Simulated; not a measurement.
# Single-point calculation, with input and output: Ti$_{5}$As$_{3}$

The run: single-point calculation of Ti$_{5}$As$_{3}$ (16 atoms in the cell). Method and program: DFT PBE, scalar-relativistic, plane waves, PAW, no spin polarisation.

The structure derives from a Materials Project entry. Figures and captions count atoms from 1; the log counts them from 0 in places.

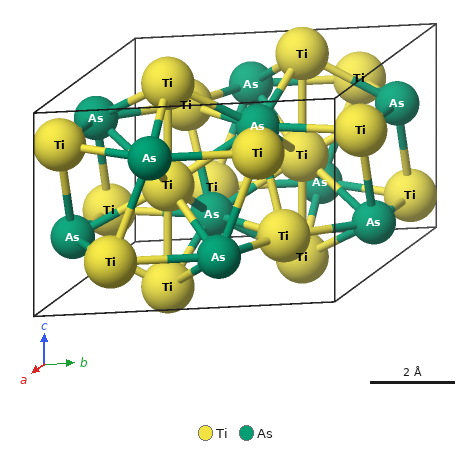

Figure 1. The structure as given in the input (ball-and-stick view of the cell of the calculation, seen slightly off an axis). Near neighbours in the crystal (not all of them lie inside the picture): Ti has 5 As at 2.48 to 2.68 Å; Ti has 6 As at 2.59 Å and 2 Ti at 2.51 Å; As has 9 Ti at 2.48 to 2.68 Å.

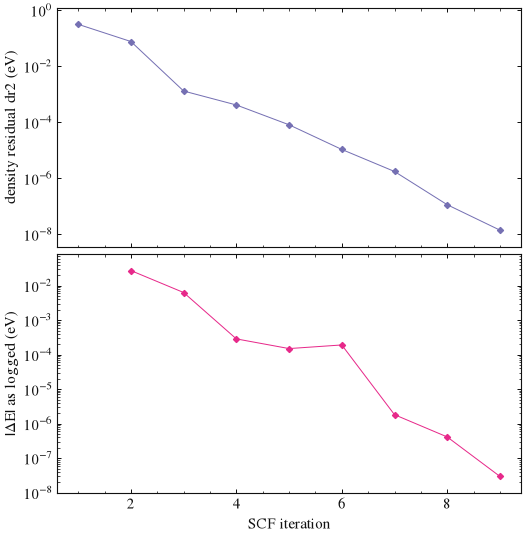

Figure 2. Convergence of the self-consistent field: density residual dr2 and size of the energy change against the SCF iteration. The residual falls at every step.

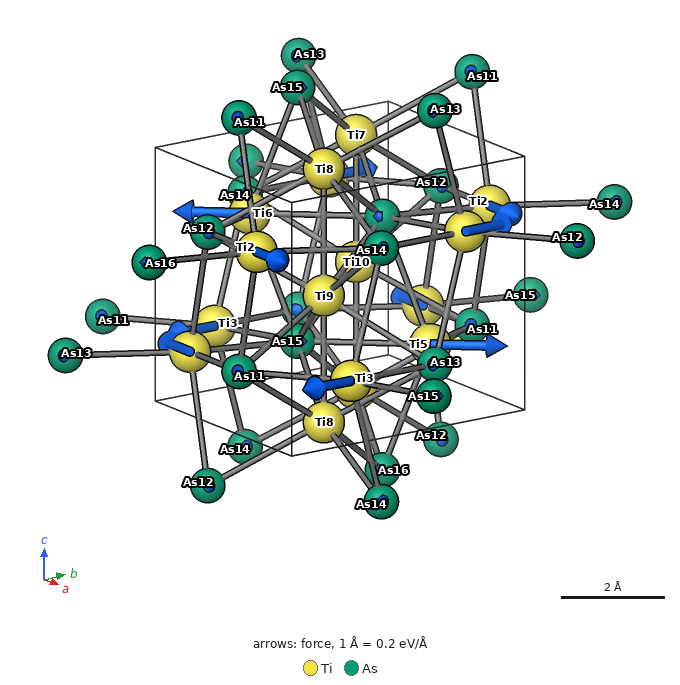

Figure 3. Forces on the atoms as blue arrows (ball-and-stick view of the cell of the calculation, seen slightly off an axis; bonded neighbours outside the cell are drawn too; atoms are numbered from 1 in the order of the input). The largest act on Ti1, Ti2, Ti3, Ti4, Ti5, Ti6 (0.31 eV/Å). The geometry is not a stationary point of this energy.

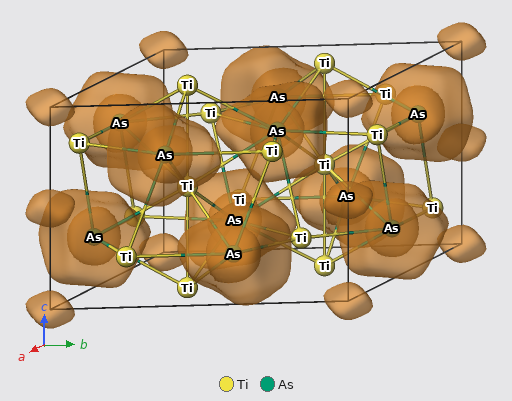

Figure 4. Isosurface of the electron localisation function at 0.55 (orange), seen slightly off an axis. Only the valence region is drawn (cores and ρ < 0.01 e/Å³ removed). Sticks mark near contacts. The outline is the cell set on symmetry axes. Values along the shortest contacts: Ti–As (2.48 Å): the ELF is about 0.30 at the midpoint; no shared pair; the contact is polar. Ti–Ti (2.51 Å): the ELF is about 0.30 at the midpoint; no shared electron pair. In a PAW calculation such maps are meaningful between the atoms, not at the nuclei.

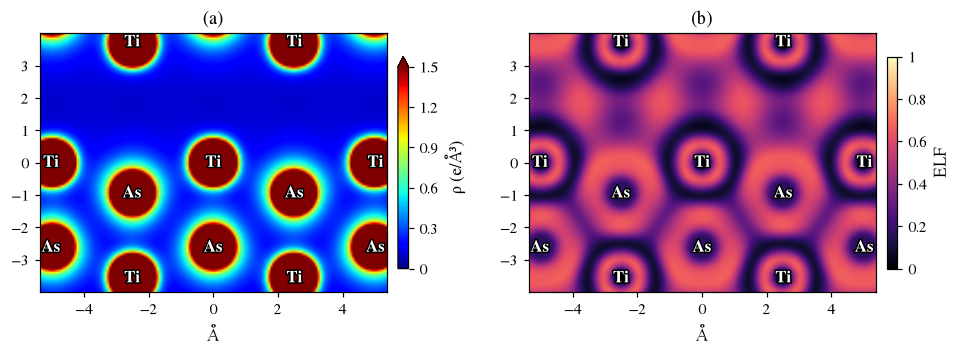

Figure 5. (a) valence electron density; (b) electron localisation function on the (11̄0) plane of the conventional cell. Atoms in the plane: Ti and As. Ti–As (2.68 Å): ρ at the midpoint is about 0.3 e/Å³; the ELF is about 0.40 at the midpoint (no shared pair; the contact is polar). Away from the nuclei the density in this plane falls to 0.1 e/Å³ at its lowest. The strong features right at Ti lie inside the PAW spheres (semicore, d or f shells) and say nothing about bonding.

The input that produced these results follows, with the program's output.

### Input
```yaml
crystal:
  lattice:
    - [7.2992894879, 0.0, 0.0]
    - [-3.649644744, 6.3213701261, 0.0]
    - [0.0, 0.0, 5.0172476537]
  atoms:
    - { symbol: Ti, position: [0.255331, 0.0, 0.25] }
    - { symbol: Ti, position: [0.744669, 0.0, 0.75] }
    - { symbol: Ti, position: [0.0, 0.255331, 0.25] }
    - { symbol: Ti, position: [0.0, 0.744669, 0.75] }
    - { symbol: Ti, position: [0.744669, 0.744669, 0.25] }
    - { symbol: Ti, position: [0.255331, 0.255331, 0.75] }
    - { symbol: Ti, position: [0.33333333, 0.66666667, 0.0] }
    - { symbol: Ti, position: [0.66666667, 0.33333333, 0.0] }
    - { symbol: Ti, position: [0.66666667, 0.33333333, 0.5] }
    - { symbol: Ti, position: [0.33333333, 0.66666667, 0.5] }
    - { symbol: As, position: [0.614893, 0.0, 0.25] }
    - { symbol: As, position: [0.385107, 0.0, 0.75] }
    - { symbol: As, position: [0.0, 0.614893, 0.25] }
    - { symbol: As, position: [0.0, 0.385107, 0.75] }
    - { symbol: As, position: [0.385107, 0.385107, 0.25] }
    - { symbol: As, position: [0.614893, 0.614893, 0.75] }
basis:
  ecutwfc: 420
  fft_grid_basis: typed
kpoints:
  mp_grid: { grid: [6, 6, 8] }
hamiltonian:
  xc: pbe
  pseudopotentials: { kind: paw }
scf:
  occupations: { method: gaussian, width: 0.05 }
output:
  forces: true
  stress: true
  eigenvalues: true
  bader: true
  write_density: true
  volumetric_format: npy
  elf: true
```

Launch command:
```bash
dft run input.yaml --threads 4 --pin off --max-ram 8192MiB --backend cpu --events-out ev --progress --plain --runs-dir out
```

### What the program printed
```
Engine: dft, aarch64-unknown-linux-gnu
Pseudopotentials: kind: paw
Pseudopotential: Ti, paw, valence charge 12, recommended cutoff 420 eV (normal), Ti.paw
Pseudopotential: As, paw, valence charge 15, recommended cutoff 420 eV (normal), As.paw
Functional definition: PBE
  parameter kappa = 0.804
  parameter beta = 0.06672455060314922
  exchange = pbe_x(kappa = kappa, mu = beta*pi^2/3)
  correlation = pbe_c(beta = beta)
Crystal: 16 atoms, lattice volume = 231.503 Å³
Basis set: ecut = 420 eV, 4529 PW (Γ), exchange–correlation on 100×100×72 points (8 copies of the dense FFT grid, shifted against one another)
Bands: 126, of which v1, the nominal top of the filled ones, is band 105 counted from 1 (104 counted from 0)
Symmetry: 24 space group operations
Space group: P63/mcm (ITA 193), of the structure as read, at distance tolerance 6.1e-5 Å
k-points: 35 of 288
Non-local potential: Ti, projectors of the file, l = 0: 3, l = 1: 2, l = 2: 3, l = 3: 1
Non-local potential: As, projectors of the file, l = 0: 2, l = 1: 2, l = 2: 3, l = 3: 1
PAW form: soft (Blöchl's): semilocal exchange-correlation on the pseudo side does not see the compensation charge
PAW one-centre angular grid: Ti, 590 points (default); XC on 64 Gauss nodes
PAW one-centre angular grid: As, 590 points (default); XC on 64 Gauss nodes
Initial density: superposition of atomic densities (neutral atoms: chi_scale 0, normalization atom), corrected by the library's trained network
Initial wavefunctions: pseudopotential atomic-orbital guess
Functional: x = pbe(κ = 0.804, μ = 0.2195149727645171), c = pbe(β = 0.06672455060314922)
SCF iter   1: F=—  HF=-54146.296634 eV  |F-HF|=—  |Δ(HF+E_count)|=         —  Δρ=8.65e-3  dr2=3.12e-1  ethr=1.77e-3  ⟨swp⟩=5.7  Hψ=15711  notcnv=0  defer=18
preconditioner: auto → Kerker (q_TF=auto, 2.684 Å⁻¹)  [metal: Δε(μ)=0.010 eV  Ē_g=6.045 eV  σ=0.050 eV  W_gap=0.11  n_scr=70 (ndim 8)  ℏωp=20.4 eV  f_vac=0.000  D(μ)=17.43/eV (n_scr^D=202)]
SCF iter   2: F=—  HF=-54146.269314 eV  |F-HF|=—  |Δ(HF+E_count)|=   2.73e-2  Δρ=4.18e-3  dr2=7.59e-2  ethr=1.49e-4  ⟨swp⟩=1.6  Hψ=5151  notcnv=0  defer=243
SCF iter   3: F=—  HF=-54146.263001 eV  |F-HF|=—  |Δ(HF+E_count)|=   6.31e-3  Δρ=7.43e-4  dr2=1.30e-3  ethr=3.62e-5  ⟨swp⟩=2.0  Hψ=4669  notcnv=0  defer=243
SCF iter   4: F=—  HF=-54146.262715 eV  |F-HF|=—  |Δ(HF+E_count)|=   2.86e-4  Δρ=3.76e-4  dr2=4.13e-4  ethr=6.19e-7  ⟨swp⟩=2.0  Hψ=7230  notcnv=0  defer=243
SCF iter   5: F=—  HF=-54146.262564 eV  |F-HF|=—  |Δ(HF+E_count)|=   1.50e-4  Δρ=1.56e-4  dr2=8.11e-5  ethr=1.97e-7  ⟨swp⟩=2.0  Hψ=7271  notcnv=0  defer=243
SCF iter   6: F=—  HF=-54146.262373 eV  |F-HF|=—  |Δ(HF+E_count)|=   1.91e-4  Δρ=5.11e-5  dr2=1.07e-5  ethr=3.86e-8  ⟨swp⟩=2.0  Hψ=5026  notcnv=0  defer=337
SCF iter   7: F=—  HF=-54146.262371 eV  |F-HF|=—  |Δ(HF+E_count)|=   1.82e-6  Δρ=1.71e-5  dr2=1.75e-6  ethr=5.09e-9  ⟨swp⟩=2.0  Hψ=7047  notcnv=0  defer=337
SCF iter   8: F=—  HF=-54146.262371 eV  |F-HF|=—  |Δ(HF+E_count)|=   4.12e-7  Δρ=5.09e-6  dr2=1.14e-7  ethr=8.33e-10  ⟨swp⟩=2.0  Hψ=7295  notcnv=0  defer=337
SCF iter   9: F=-54146.262371 eV  HF=-54146.262371 eV  |F-HF|=1.12e-8  |Δ(HF+E_count)|=   2.96e-8  Δρ=1.39e-6  dr2=1.41e-8  ethr=4.76e-11  ⟨swp⟩=9.7  Hψ=15932  notcnv=0
SCF 1 converged in 9 iterations: F = -54146.262371 eV  dr2 = 1.41e-8
  greatest PAW one-centre occupation: 0.999 electrons in one spin orbital (limit 2), on the As atom at site 15 (counted from 0), in its partial waves of l = 2
SCF converged after 9 iterations
Free energy (F): -54146.262371 eV
Harris-Foulkes:  -54146.262371 eV  (|F-HF|=1.12e-8)
Internal energy: -54146.239086 eV  (E = F + TS)
E sigma→0 (E₀):  -54146.250728 eV
Entropy (-TS):   -0.023285 eV (-1.455 meV/atom)
Fermi energy:    17.047458 eV
--- Per-component energies (eV) ---
  E_band       = -2021.340990
  E_kinetic    = 3415.413452
  E_local      = -15658.754509  (includes V_loc(G=0)·N_el)
  E_nonlocal   = -3931.319888
  E_hartree    = 8115.342652
  E_xc         = -1480.745316
  E_vxc        = -1737.566895  (∫ρ·V_xc dr)
  E_paw        = -21502.643597  (= ΣΔE_a)
  E_vpaw       = -339.797255  (= ΣTr[D̂ρ^β])
  E_aug_tail   = 0.001299  (compensation charges beyond the density's cutoff)
  E_ewald      = -23103.533178
  E_smearing   = -0.023285  (= −TS)
  E_closure    = -0.000000  (closes the sum)
  Σ components = -54146.262371   (vs F -54146.262371, Δ=0.00e0)
--- Forces (eV/Å), atoms counted from 1 ---
  atom   1  Ti    -0.30881222    -0.00000000    -0.00000000
  atom   2  Ti     0.30881222     0.00000000     0.00000000
  atom   3  Ti     0.15440611    -0.26743923    -0.00000000
  atom   4  Ti    -0.15440611     0.26743923     0.00000000
  atom   5  Ti     0.15440611     0.26743923     0.00000000
  atom   6  Ti    -0.15440611    -0.26743923    -0.00000000
  atom   7  Ti     0.00000000    -0.00000000    -0.00000000
  atom   8  Ti    -0.00000000     0.00000000     0.00000000
  atom   9  Ti    -0.00000000     0.00000000    -0.00000000
  atom  10  Ti     0.00000000    -0.00000000     0.00000000
  atom  11  As    -0.04020518    -0.00000000     0.00000000
  atom  12  As     0.04020518     0.00000000    -0.00000000
  atom  13  As     0.02010259    -0.03481871     0.00000000
  atom  14  As    -0.02010259     0.03481871    -0.00000000
  atom  15  As     0.02010259     0.03481871    -0.00000000
  atom  16  As    -0.02010259    -0.03481871     0.00000000
  max |Σ_I F_I| component: 1.28e-16 eV/Å
--- Stress (GPa, compression-positive) ---
       17.465694       0.000000      -0.000000
       -0.000000      17.465694       0.000000
       -0.000000       0.000000      16.347369
  P = ⅓ Tr σ = 17.0929 GPa (170.929 kbar)
--- Band table (eV; the first three rows and the last of 35) ---
  k-point 0: bands = ["-39.8988", "-39.8777", "-39.8777", "-39.8598", "-39.8598", "-39.8594", "-39.4626", "-39.4608", "-39.2517", "-39.2513", "-18.9527", "-18.9527", "-18.9479", "-18.9479", "-18.9455", "-18.9440", "-18.9422", "-18.9403", "-18.9403", "-18.9369", "-18.9369", "-18.9289", "-18.9242", "-18.9242", "-18.9227", "-18.9215", "-18.9215", "-18.9214", "-18.9211", "-18.9182", "-18.9182", "-18.9172", "-18.9117", "-18.9117", "-18.9018", "-18.9018", "-18.8996", "-18.8957", "-18.8957", "-18.8954", "-16.3778", "-16.3678", "-16.3106", "-16.2931", "-16.2931", "-16.2607", "-16.2440", "-16.2440", "-16.2222", "-16.2222", "-16.2127", "-16.1615", "-16.1615", "-16.1580", "-16.1580", "-16.1561", "-16.1427", "-16.1427", "-16.0792", "-16.0637", "-15.8136", "-15.8136", "-15.8007", "-15.8007", "-15.6648", "-15.6648", "-15.6559", "-15.6559", "-15.0328", "-15.0295", "3.1009", "4.5236", "4.5236", "5.6574", "5.6574", "6.0092", "10.3201", "10.6570", "11.6868", "11.6868", "11.7574", "11.9160", "11.9160", "12.0466", "12.0466", "12.6931", "12.6931", "13.8925", "13.8925", "13.9438", "13.9438", "14.0685", "14.3635", "15.0071", "15.0822", "15.1920", "15.1920", "15.4065", "15.6826", "15.8117", "15.8117", "15.9873", "16.4458", "16.8887", "16.8887", "17.1137", "17.1137", "17.2388", "17.4284", "17.4284", "17.9585", "18.4969", "18.4969", "18.5491", "18.5491", "18.8546", "18.9415", "18.9633", "18.9633", "19.0935", "19.0935", "19.3327", "19.3327", "19.4289", "19.4662", "19.4662"]
  k-point 1: bands = ["-39.8972", "-39.8770", "-39.8770", "-39.8609", "-39.8605", "-39.8605", "-39.4547", "-39.4531", "-39.2599", "-39.2595", "-18.9533", "-18.9533", "-18.9491", "-18.9491", "-18.9466", "-18.9449", "-18.9401", "-18.9388", "-18.9388", "-18.9369", "-18.9369", "-18.9288", "-18.9260", "-18.9260", "-18.9230", "-18.9214", "-18.9212", "-18.9212", "-18.9209", "-18.9174", "-18.9167", "-18.9167", "-18.9115", "-18.9115", "-18.9016", "-18.9016", "-18.8993", "-18.8961", "-18.8961", "-18.8954", "-16.3394", "-16.3358", "-16.3109", "-16.3109", "-16.2999", "-16.2608", "-16.2414", "-16.2414", "-16.2189", "-16.2189", "-16.2096", "-16.1610", "-16.1610", "-16.1572", "-16.1572", "-16.1464", "-16.1283", "-16.1283", "-16.0862", "-16.0591", "-15.8088", "-15.8088", "-15.7970", "-15.7970", "-15.6712", "-15.6712", "-15.6625", "-15.6625", "-15.0849", "-15.0814", "3.1846", "4.5747", "4.5747", "5.6371", "5.6371", "5.8434", "10.4159", "10.8176", "11.2038", "11.2038", "11.8413", "11.9578", "11.9578", "12.4628", "12.4628", "12.7161", "12.7161", "13.8459", "13.8911", "13.8911", "13.9267", "13.9267", "14.1257", "14.8906", "15.2267", "15.2267", "15.4919", "15.5293", "15.5600", "15.8100", "15.8100", "16.0997", "16.2819", "16.9088", "16.9088", "17.1078", "17.1078", "17.2796", "17.4930", "17.4930", "18.1413", "18.4469", "18.4469", "18.4803", "18.4803", "18.8247", "18.8592", "18.8987", "18.8987", "19.0943", "19.0943", "19.4383", "19.4383", "19.4453", "19.4453", "19.4754"]
  k-point 2: bands = ["-39.8929", "-39.8750", "-39.8750", "-39.8651", "-39.8624", "-39.8624", "-39.4322", "-39.4309", "-39.2830", "-39.2829", "-18.9543", "-18.9543", "-18.9516", "-18.9516", "-18.9481", "-18.9469", "-18.9368", "-18.9368", "-18.9358", "-18.9350", "-18.9350", "-18.9292", "-18.9292", "-18.9284", "-18.9239", "-18.9211", "-18.9211", "-18.9211", "-18.9207", "-18.9185", "-18.9143", "-18.9143", "-18.9112", "-18.9112", "-18.9010", "-18.9010", "-18.8985", "-18.8969", "-18.8969", "-18.8955", "-16.3308", "-16.3308", "-16.3002", "-16.2763", "-16.2763", "-16.2615", "-16.2481", "-16.2423", "-16.2010", "-16.1794", "-16.1794", "-16.1596", "-16.1596", "-16.1540", "-16.1540", "-16.1081", "-16.1081", "-16.1059", "-16.0894", "-16.0272", "-15.7945", "-15.7945", "-15.7859", "-15.7859", "-15.6888", "-15.6888", "-15.6812", "-15.6812", "-15.2317", "-15.2272", "3.4295", "4.7204", "4.7204", "5.4184", "5.5614", "5.5614", "10.6941", "10.8282", "10.8282", "11.2416", "11.6821", "11.6821", "12.0740", "12.7851", "12.7851", "12.9430", "12.9430", "13.0929", "13.9471", "13.9471", "13.9594", "13.9594", "14.1607", "14.4643", "15.2782", "15.3222", "15.3222", "15.5900", "15.7756", "15.7756", "16.1837", "16.2802", "16.4062", "16.9484", "16.9484", "17.0970", "17.0970", "17.3462", "17.6750", "17.6750", "18.3118", "18.3118", "18.4375", "18.4375", "18.4948", "18.6025", "18.7659", "18.7659", "18.8728", "18.9923", "18.9923", "19.3432", "19.3432", "19.5165", "19.5491", "19.5491"]
  k-point 34: bands = ["-39.8776", "-39.8776", "-39.8694", "-39.8694", "-39.8694", "-39.8694", "-39.3579", "-39.3579", "-39.3579", "-39.3579", "-18.9541", "-18.9541", "-18.9541", "-18.9541", "-18.9517", "-18.9517", "-18.9363", "-18.9363", "-18.9292", "-18.9292", "-18.9292", "-18.9292", "-18.9255", "-18.9255", "-18.9255", "-18.9255", "-18.9254", "-18.9254", "-18.9204", "-18.9204", "-18.9111", "-18.9111", "-18.9111", "-18.9111", "-18.9008", "-18.9008", "-18.8977", "-18.8977", "-18.8977", "-18.8977", "-16.3115", "-16.3115", "-16.3115", "-16.3115", "-16.2735", "-16.2735", "-16.1849", "-16.1849", "-16.1773", "-16.1773", "-16.1653", "-16.1653", "-16.1653", "-16.1653", "-16.1190", "-16.1190", "-16.1190", "-16.1190", "-15.7446", "-15.7446", "-15.7376", "-15.7376", "-15.7376", "-15.7376", "-15.7300", "-15.7300", "-15.6867", "-15.6867", "-15.6867", "-15.6867", "4.8351", "4.8351", "4.8351", "4.8351", "4.9401", "4.9401", "10.8350", "10.8350", "11.1194", "11.1194", "11.1194", "11.1194", "12.8317", "12.8317", "12.8317", "12.8317", "13.0875", "13.0875", "14.0861", "14.0861", "14.0861", "14.0861", "14.4104", "14.4104", "15.7214", "15.7214", "15.8708", "15.8708", "15.8708", "15.8708", "16.2690", "16.2690", "17.0322", "17.0322", "17.0322", "17.0322", "17.2519", "17.2519", "17.8690", "17.8690", "17.9355", "17.9355", "17.9774", "17.9774", "17.9774", "17.9774", "18.3706", "18.3706", "18.3706", "18.3706", "18.9313", "18.9313", "18.9313", "18.9313", "19.6964", "19.6964"]
--- Bader charges: 16 sites ---
  site symbol  charge [e]  shift [e]
     0     Ti      1.0298     0.0014
     1     Ti      1.0298     0.0014
     2     Ti      1.0298     0.0014
     3     Ti      1.0298     0.0014
     4     Ti      1.0298     0.0014
     5     Ti      1.0298     0.0014
     6     Ti      0.9537     0.0011
     7     Ti      0.9538     0.0011
     8     Ti      0.9537     0.0011
     9     Ti      0.9538     0.0011
    10     As     -1.6656     0.0021
    11     As     -1.6656     0.0021
    12     As     -1.6656     0.0021
    13     As     -1.6656     0.0021
    14     As     -1.6656     0.0021
    15     As     -1.6656     0.0021
  estimated error of the sums over rays = 6.8e-4 e
```

### Key numbers

```tsv
quantity	value
outcome	converged
space group (tolerance 0.01 Å)	P6₃/mcm (193)
electrons treated	210
free energy	−54146.2624 eV
Fermi energy	17.047 eV
gap on the k-point mesh	none (metallic)
pressure	17.09 GPa
largest force (length of the vector)	0.309 eV/Å
hardware	4 threads of Arm Neoverse N1, 98 GiB of memory available, shared host
wall time	1.8 min (CPU time 7.1 min)
peak memory	1.4 GiB
```

### Remarks

The cell is under a pressure of 17.1 GPa at this level, so it is not at its equilibrium volume.
